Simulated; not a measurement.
Geometry relaxation of Ru$_{16}$N (part 1 of 3)

System: Ru$_{16}$N (slab, 17 atoms in the cell).
Method: DFT PBE, scalar-relativistic, plane waves, PAW, no spin polarisation.

The structure derives from an entry of the Crystallography Open Database. The input holds or restrains some coordinates. Forces given for the steps count only the free coordinates.

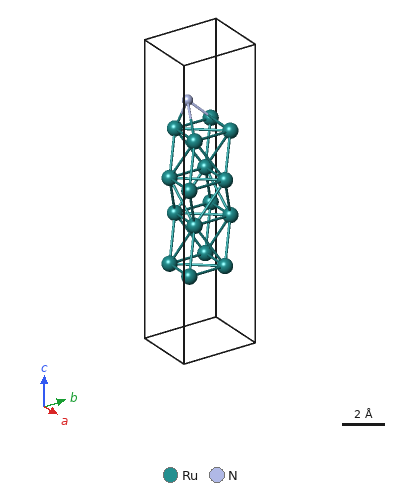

Figure 1. The structure as given in the input (ball-and-stick view of the cell of the calculation, with the vacuum cut short, seen slightly off an axis). An atom can appear more than once, as a periodic image.

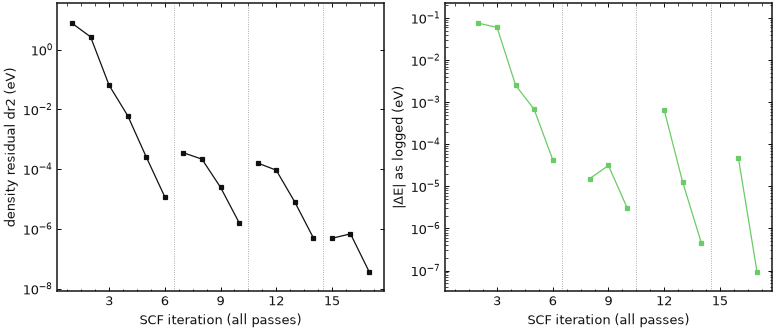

Figure 2. Convergence of the self-consistent field: density residual dr2 and size of the energy change against the SCF iteration. The dotted lines part the SCF passes of the relaxation: geometry steps, rejected trials and re-solves on a re-selected basis. The passes take 6, 4, 4 and 3 iterations.

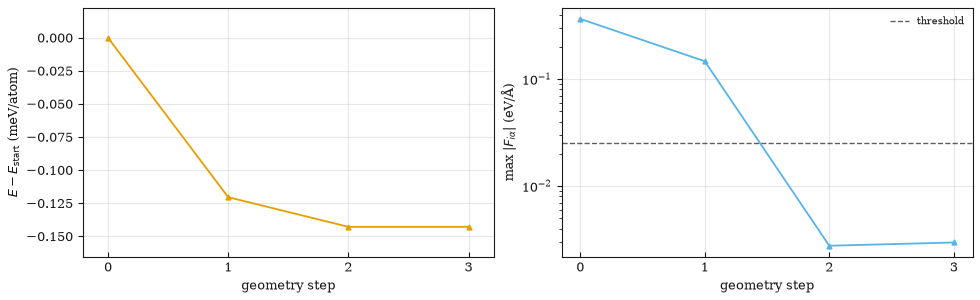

Figure 3. Progress of the restrained relaxation, step by step (the first geometry is step 0 here and step 1 in the log). Over 3 geometry steps the energy falls by 0.1 meV per atom. Largest force component: 0.36 eV/Å at the start, 0.003 eV/Å at the end. N17 moves most: 0.013 Å. Ru stays in place. The cell stays as it was. Among the contacts that change: Ru13–N17 1.729 → 1.717 Å, Ru15–N17 2.586 → 2.578 Å. (Atoms are counted from 1 in the order of the input.)

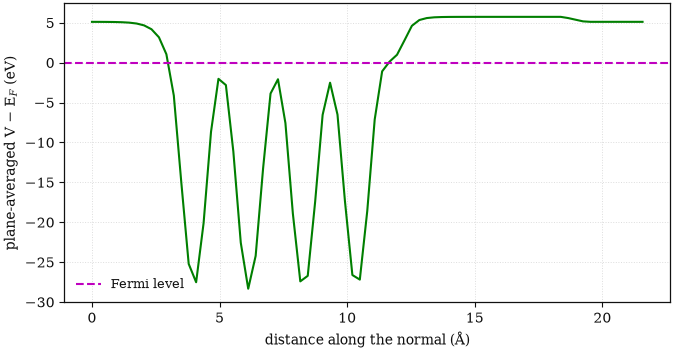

Figure 4. Plane average of the electrostatic potential energy of an electron across the cell, from the Fermi level. The vacuum level lies 5.74 eV above the Fermi level on the upper side and 5.11 eV on the lower.

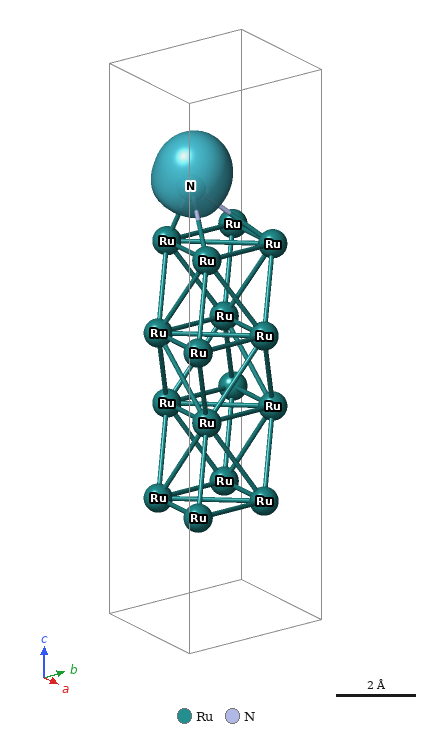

Figure 5. Isosurface of the electron localisation function at 0.6 (cyan), seen slightly off an axis. Core shells and regions of very low density are left out. Sticks mark near contacts. Profiles from the grid: Ru–N (1.72 Å): the ELF peaks at about 0.75 in the valence shell of N, 0.5 Å from its nucleus, and drops to about 0.40 between the two atoms. Ru–Ru (2.60 Å): the ELF is about 0.35 at the midpoint (no localised pair between them). Core electrons are frozen (PAW), so the fields are smoothed inside the atomic spheres.

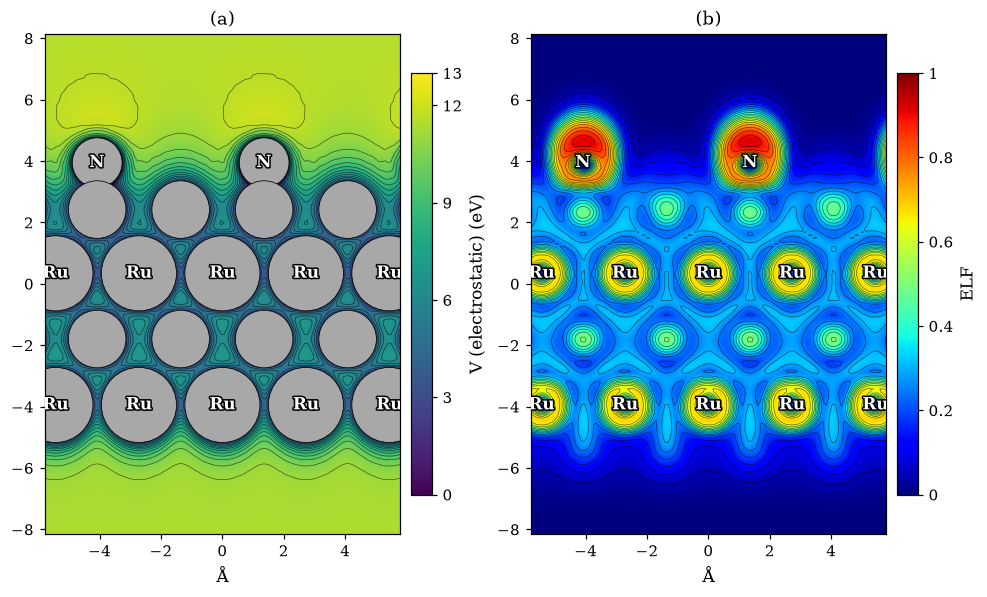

Figure 6. (a) electrostatic potential (local pseudopotential plus Hartree) felt by an electron; (b) ELF on the (100) plane of the calculation cell, a cut from vacuum to vacuum. Grey discs, where drawn, cover atomic cores. Ru–Ru (2.72 Å): the ELF is about 0.30 at the midpoint (no localised pair between them). The strong features right at Ru lie inside the PAW spheres (semicore, d or f shells) and say nothing about bonding.

The input that produced these results follows, with the program's output.

### Input
```yaml
crystal:
  lattice:
    - [5.4400501761, 0.0, 0.0]
    - [-2.720025088, 4.7112216504, 0.0]
    - [0.0, 0.0, 21.8659169401]
  atoms:
    - { symbol: Ru, position: [0.3333333333, 0.1666666667, 0.1829331014] }
    - { symbol: Ru, position: [0.3333333333, 0.6666666667, 0.1829331014] }
    - { symbol: Ru, position: [0.8333333333, 0.1666666667, 0.1829331014] }
    - { symbol: Ru, position: [0.8333333333, 0.6666666667, 0.1829331014] }
    - { symbol: Ru, position: [0.1666666667, 0.3333333333, 0.2811857727] }
    - { symbol: Ru, position: [0.1666666667, 0.8333333333, 0.2811857727] }
    - { symbol: Ru, position: [0.6666666667, 0.3333333333, 0.2811857727] }
    - { symbol: Ru, position: [0.6666666667, 0.8333333333, 0.2811857727] }
    - { symbol: Ru, position: [0.3333333333, 0.1666666667, 0.37908221] }
    - { symbol: Ru, position: [0.3333333333, 0.6666666667, 0.37908221] }
    - { symbol: Ru, position: [0.8333333333, 0.1666666667, 0.37908221] }
    - { symbol: Ru, position: [0.8333333333, 0.6666666667, 0.37908221] }
    - { symbol: Ru, position: [0.1666666667, 0.3333333333, 0.4740673336] }
    - { symbol: Ru, position: [0.1666666667, 0.8333333333, 0.4740673336] }
    - { symbol: Ru, position: [0.6666666667, 0.3333333333, 0.4740673336] }
    - { symbol: Ru, position: [0.6666666667, 0.8333333333, 0.4740673336] }
    - { symbol: "N", position: [0.3333333333, 0.4166666667, 0.5444965776] }
basis:
  ecutwfc: 420
kpoints:
  mp_grid: { grid: [6, 6, 1] }
hamiltonian:
  xc: pbe
scf:
  occupations: { method: gaussian, width: 0.1 }
output:
  forces: true
  eigenvalues: true
  write_density: true
  write_potential: true
  elf: true
  volumetric_format: npy
relax:
  adjacent_minimum: "off"
  f_tol: 0.025
  max_steps: 16
  constraints:
    - { sites: [0, 1, 2, 3, 4, 5, 6, 7, 8, 9, 10, 11, 12, 13, 14, 15] }
    - { sites: [16], fix: xy }
efield:
  axis: 3
  dipole_correction: true
  ramp_width: 0.04
```

Run as:
```bash
dft run input.yaml --threads 8 --pin off --max-ram 22528MiB --backend cpu --events-out ev --progress --plain --runs-dir out
```

### The program's output
```
Engine: dft, x86_64-unknown-linux-gnu
Pseudopotentials: kind: paw
Pseudopotential: Ru, paw, valence charge 16, recommended cutoff 420 eV (normal), Ru.paw
Pseudopotential: N, paw, valence charge 5, recommended cutoff 420 eV (normal), N.paw
Functional definition: PBE
  parameter kappa = 0.804
  parameter beta = 0.06672455060314922
  exchange = pbe_x(kappa = kappa, mu = beta*pi^2/3)
  correlation = pbe_c(beta = beta)
Crystal: 17 atoms, lattice volume = 560.408 Å³
Basis set: ecut = 420 eV, 10915 PW (Γ), exchange–correlation on 80×80×300 points (8 copies of the dense FFT grid, shifted against one another)
Bands: 157, of which v1, the nominal top of the filled ones, is band 131 counted from 1 (130 counted from 0)
Symmetry: 2 space group operations
Space group: Cm (ITA 8), of the structure as read, at distance tolerance 8.2e-5 Å
k-points: 13 of 36 (time reversal used)
Non-local potential: Ru, projectors of the file, l = 0: 3, l = 1: 2, l = 2: 2, l = 3: 1
Non-local potential: N, projectors of the file, l = 0: 2, l = 1: 2, l = 2: 1
PAW form: soft (Blöchl's): semilocal exchange-correlation on the pseudo side does not see the compensation charge
PAW one-centre angular grid: Ru, 590 points (default); XC on 64 Gauss nodes
PAW one-centre angular grid: N, 110 points (default); XC on 64 Gauss nodes
Initial density: superposition of atomic densities (neutral atoms: chi_scale 0, normalization atom), corrected by the library's trained network
Initial wavefunctions: pseudopotential atomic-orbital guess
Functional: x = pbe(κ = 0.804, μ = 0.2195149727645171), c = pbe(β = 0.06672455060314922)
SCF iter   1: F=—  HF=-94433.758595 eV  |F-HF|=—  |Δ(HF+E_count)|=         —  Δρ=1.25e-2  dr2=7.69e0  ethr=1.77e-3  p=-0.072 e·Å  D=-2.33e-2 V/Å  ΔV_dip=0.51 eV  dr2_dipole=2.01e0  V_vac-E_F(+/−)=5.20/4.69 eV  ⟨swp⟩=7.2  Hψ=8411  notcnv=0
efield: sawtooth ramp at fractional position 0.8437 (placed from the atoms, in the widest stretch of the axis that holds none; the zero of the levels goes with the place), width 0.0400; the density the first Hamiltonian is built on has a dipole p = -0.072 e·Å; the dipole correction subtracts the counter field D = -2.33e-2 V/Å, which shifts the + side's vacuum level by +0.51 eV against the − side's; the planar-averaged density in the ramp window peaks in size at 3.7e-5 e/Å³
preconditioner: auto → LDOS  [metal: Δε(μ)=0.029 eV  Ē_g=4.543 eV  σ=0.100 eV  W_gap=0.16  n_scr=124 (ndim 8)  ℏωp=18.1 eV  f_vac=0.536  D(μ)=13.95/eV (n_scr^D=80)  β→1.0]
SCF iter   2: F=—  HF=-94433.683554 eV  |F-HF|=—  |Δ(HF+E_count)|=   7.50e-2  Δρ=8.54e-3  dr2=2.70e0  ethr=1.77e-3  p=-0.097 e·Å  D=-3.14e-2 V/Å  ΔV_dip=0.69 eV  dr2_dipole=4.86e-1  V_vac-E_F(+/−)=5.82/5.13 eV  ⟨swp⟩=1.4  Hψ=2372  notcnv=0  defer=88
SCF iter   3: F=—  HF=-94433.623632 eV  |F-HF|=—  |Δ(HF+E_count)|=   5.99e-2  Δρ=1.23e-3  dr2=6.45e-2  ethr=1.04e-3  p=-0.094 e·Å  D=-3.03e-2 V/Å  ΔV_dip=0.66 eV  dr2_dipole=2.60e-2  V_vac-E_F(+/−)=5.72/5.05 eV  ⟨swp⟩=2.1  Hψ=1996  notcnv=0  defer=190
SCF iter   4: F=—  HF=-94433.621105 eV  |F-HF|=—  |Δ(HF+E_count)|=   2.53e-3  Δρ=4.42e-4  dr2=6.21e-3  ethr=2.47e-5  p=-0.092 e·Å  D=-2.99e-2 V/Å  ΔV_dip=0.65 eV  dr2_dipole=7.36e-4  V_vac-E_F(+/−)=5.75/5.09 eV  ⟨swp⟩=2.1  Hψ=2727  notcnv=0  defer=184
SCF iter   5: F=—  HF=-94433.621778 eV  |F-HF|=—  |Δ(HF+E_count)|=   6.72e-4  Δρ=1.11e-4  dr2=2.57e-4  ethr=2.38e-6  p=-0.093 e·Å  D=-3.00e-2 V/Å  ΔV_dip=0.65 eV  dr2_dipole=5.37e-6  V_vac-E_F(+/−)=5.76/5.11 eV  ⟨swp⟩=1.5  Hψ=2311  notcnv=0  defer=50
SCF iter   6: F=-94433.621814 eV  HF=-94433.621821 eV  |F-HF|=6.41e-6  |Δ(HF+E_count)|=   4.30e-5  Δρ=3.42e-5  dr2=1.18e-5  ethr=5.99e-9  p=-0.093 e·Å  D=-2.99e-2 V/Å  ΔV_dip=0.65 eV  dr2_dipole=1.30e-6  V_vac-E_F(+/−)=5.77/5.11 eV  ⟨swp⟩=20.2  Hψ=22798  notcnv=0
SCF 1 converged in 6 iterations: F = -94433.621814 eV  dr2 = 1.18e-5
  greatest PAW one-centre occupation: 0.998 electrons in one spin orbital (limit 2), on the Ru atom at site 13 (counted from 0), in its partial waves of l = 0
relax step   1: F+E_penalty+E_count = -94433.62181438 eV  Δ(F+E_penalty+E_count) = +0.000e0 eV  max|allowed force component| = 3.650e-1 eV/Å  Δτ_max = 0.0000 Å  (6 SCF iters, dr2 threshold 1.56e-5 eV, accepted)
Initial density: handed on by an earlier stage of this run
Initial wavefunctions: those handed on with the density
iter 1 solved again at ethr=1.43e-7 eV; its pass at ethr=3.10e-3 eV (dr2=3.74e-4 eV) is discarded
SCF iter   1: F=—  HF=-94433.623881 eV  |F-HF|=—  |Δ(HF+E_count)|=         —  Δρ=3.52e-4  dr2=3.55e-4  ethr=1.43e-7  p=-0.093 e·Å  D=-2.99e-2 V/Å  ΔV_dip=0.65 eV  dr2_dipole=1.55e-5  V_vac-E_F(+/−)=5.77/5.11 eV  ⟨swp⟩=3.0  Hψ=6437  notcnv=0  defer=1
efield: sawtooth ramp at fractional position 0.8437 (handed on by an earlier solve), width 0.0400; the density the first Hamiltonian is built on has a dipole p = -0.093 e·Å; the dipole correction subtracts the counter field D = -2.99e-2 V/Å, which shifts the + side's vacuum level by +0.65 eV against the − side's; the planar-averaged density in the ramp window peaks in size at 3.1e-6 e/Å³
preconditioner: auto → LDOS  [metal: Δε(μ)=0.012 eV  Ē_g=4.547 eV  σ=0.100 eV  W_gap=0.07  n_scr=124 (ndim 8)  ℏωp=18.1 eV  f_vac=0.534  D(μ)=16.76/eV (n_scr^D=100)  β→1.0]
SCF iter   2: F=—  HF=-94433.623896 eV  |F-HF|=—  |Δ(HF+E_count)|=   1.53e-5  Δρ=1.77e-4  dr2=2.17e-4  ethr=1.36e-7  p=-0.090 e·Å  D=-2.89e-2 V/Å  ΔV_dip=0.63 eV  dr2_dipole=5.73e-8  V_vac-E_F(+/−)=5.75/5.11 eV  ⟨swp⟩=3.0  Hψ=3883  notcnv=0  defer=1
SCF iter   3: F=—  HF=-94433.623865 eV  |F-HF|=—  |Δ(HF+E_count)|=   3.13e-5  Δρ=5.06e-5  dr2=2.48e-5  ethr=8.31e-8  p=-0.090 e·Å  D=-2.91e-2 V/Å  ΔV_dip=0.64 eV  dr2_dipole=5.81e-7  V_vac-E_F(+/−)=5.75/5.11 eV  ⟨swp⟩=3.0  Hψ=3448  notcnv=0  defer=1
SCF iter   4: F=-94433.623861 eV  HF=-94433.623862 eV  |F-HF|=1.10e-6  |Δ(HF+E_count)|=   3.13e-6  Δρ=1.20e-5  dr2=1.63e-6  ethr=3.19e-9  p=-0.090 e·Å  D=-2.91e-2 V/Å  ΔV_dip=0.64 eV  dr2_dipole=1.18e-7  V_vac-E_F(+/−)=5.75/5.11 eV  ⟨swp⟩=19.8  Hψ=22357  notcnv=0
SCF 2 converged in 4 iterations: F = -94433.623861 eV  dr2 = 1.63e-6
  Residual-converged pass: ⟨swp⟩=1.0  Hψ=2093  notcnv=0  max |occ|·‖R‖ = 7.0e-9 eV (tolerance 1.0e-8 eV)  dr2=1.63e-6  dr2_onsite=4.50e-8  max |Δocc| = 2.2e-11
relax step   2: F+E_penalty+E_count = -94433.62386079 eV  Δ(F+E_penalty+E_count) = -2.046e-3 eV  max|allowed force component| = 1.466e-1 eV/Å  Δτ_max = 0.0080 Å  (4 SCF iters, dr2 threshold 8.32e-6 eV, accepted)
SCF iter   1: F=—  HF=-94433.623595 eV  |F-HF|=—  |Δ(HF+E_count)|=         —  Δρ=2.38e-4  dr2=1.61e-4  ethr=6.00e-7  p=-0.090 e·Å  D=-2.91e-2 V/Å  ΔV_dip=0.64 eV  dr2_dipole=9.65e-6  V_vac-E_F(+/−)=5.75/5.11 eV  ⟨swp⟩=3.0  Hψ=4327  notcnv=0
efield: sawtooth ramp at fractional position 0.8437 (handed on by an earlier solve), width 0.0400; the density the first Hamiltonian is built on has a dipole p = -0.090 e·Å; the dipole correction subtracts the counter field D = -2.91e-2 V/Å, which shifts the + side's vacuum level by +0.64 eV against the − side's; the planar-averaged density in the ramp window peaks in size at 3.3e-6 e/Å³
preconditioner: auto → LDOS  [metal: Δε(μ)=0.012 eV  Ē_g=4.549 eV  σ=0.100 eV  W_gap=0.07  n_scr=124 (ndim 8)  ℏωp=18.1 eV  f_vac=0.534  D(μ)=16.76/eV (n_scr^D=100)  β→1.0]
SCF iter   2: F=—  HF=-94433.624255 eV  |F-HF|=—  |Δ(HF+E_count)|=   6.60e-4  Δρ=1.19e-4  dr2=9.28e-5  ethr=6.16e-8  p=-0.088 e·Å  D=-2.84e-2 V/Å  ΔV_dip=0.62 eV  dr2_dipole=8.62e-8  V_vac-E_F(+/−)=5.73/5.11 eV  ⟨swp⟩=3.0  Hψ=4424  notcnv=0
SCF iter   3: F=—  HF=-94433.624242 eV  |F-HF|=—  |Δ(HF+E_count)|=   1.25e-5  Δρ=3.11e-5  dr2=7.98e-6  ethr=3.56e-8  p=-0.088 e·Å  D=-2.85e-2 V/Å  ΔV_dip=0.62 eV  dr2_dipole=2.29e-7  V_vac-E_F(+/−)=5.74/5.11 eV  ⟨swp⟩=3.0  Hψ=3438  notcnv=0
SCF iter   4: F=-94433.624242 eV  HF=-94433.624242 eV  |F-HF|=2.47e-7  |Δ(HF+E_count)|=   4.61e-7  Δρ=6.41e-6  dr2=5.04e-7  ethr=5.15e-10  p=-0.088 e·Å  D=-2.85e-2 V/Å  ΔV_dip=0.62 eV  dr2_dipole=1.94e-8  V_vac-E_F(+/−)=5.74/5.11 eV  ⟨swp⟩=16.5  Hψ=20495  notcnv=0
SCF 3 converged in 4 iterations: F = -94433.624242 eV  dr2 = 5.04e-7
relax step   3: F+E_penalty+E_count = -94433.62424174 eV  Δ(F+E_penalty+E_count) = -3.810e-4 eV  max|allowed force component| = 2.768e-3 eV/Å  Δτ_max = 0.0053 Å  (4 SCF iters, dr2 threshold 1.34e-6 eV, accepted)
iter 1 solved again at ethr=1.86e-10 eV; its pass at ethr=3.10e-3 eV (dr2=4.86e-7 eV) is discarded
SCF iter   1: F=—  HF=-94433.624195 eV  |F-HF|=—  |Δ(HF+E_count)|=         —  Δρ=6.42e-6  dr2=4.85e-7  ethr=1.86e-10  p=-0.088 e·Å  D=-2.85e-2 V/Å  ΔV_dip=0.62 eV  dr2_dipole=1.56e-8  V_vac-E_F(+/−)=5.74/5.11 eV  ⟨swp⟩=1.0  Hψ=4810  notcnv=0
efield: sawtooth ramp at fractional position 0.8437 (handed on by an earlier solve), width 0.0400; the density the first Hamiltonian is built on has a dipole p = -0.088 e·Å; the dipole correction subtracts the counter field D = -2.85e-2 V/Å, which shifts the + side's vacuum level by +0.62 eV against the − side's; the planar-averaged density in the ramp window peaks in size at 3.4e-6 e/Å³
SCF iter   2: F=—  HF=-94433.624242 eV  |F-HF|=—  |Δ(HF+E_count)|=   4.68e-5  Δρ=7.46e-6  dr2=6.86e-7  ethr=1.86e-10  p=-0.088 e·Å  D=-2.85e-2 V/Å  ΔV_dip=0.62 eV  dr2_dipole=8.10e-10  V_vac-E_F(+/−)=5.74/5.11 eV  ⟨swp⟩=2.2  Hψ=3349  notcnv=0
SCF iter   3: F=-94433.624242 eV  HF=-94433.624242 eV  |F-HF|=2.17e-8  |Δ(HF+E_count)|=   9.47e-8  Δρ=1.68e-6  dr2=3.76e-8  ethr=3.83e-11  p=-0.088 e·Å  D=-2.85e-2 V/Å  ΔV_dip=0.62 eV  dr2_dipole=5.68e-10  V_vac-E_F(+/−)=5.74/5.11 eV  ⟨swp⟩=10.7  Hψ=16617  notcnv=0
SCF 4 converged in 3 iterations: F = -94433.624242 eV  dr2 = 3.76e-8
```

Cost: the PBE relaxation behind this (17 atoms in its input) took 43 s of wall time on 8 threads of Intel Xeon Platinum 8488C (Sapphire Rapids), with a peak memory of 3.5 GiB. The host was shared, and the program was a development build.
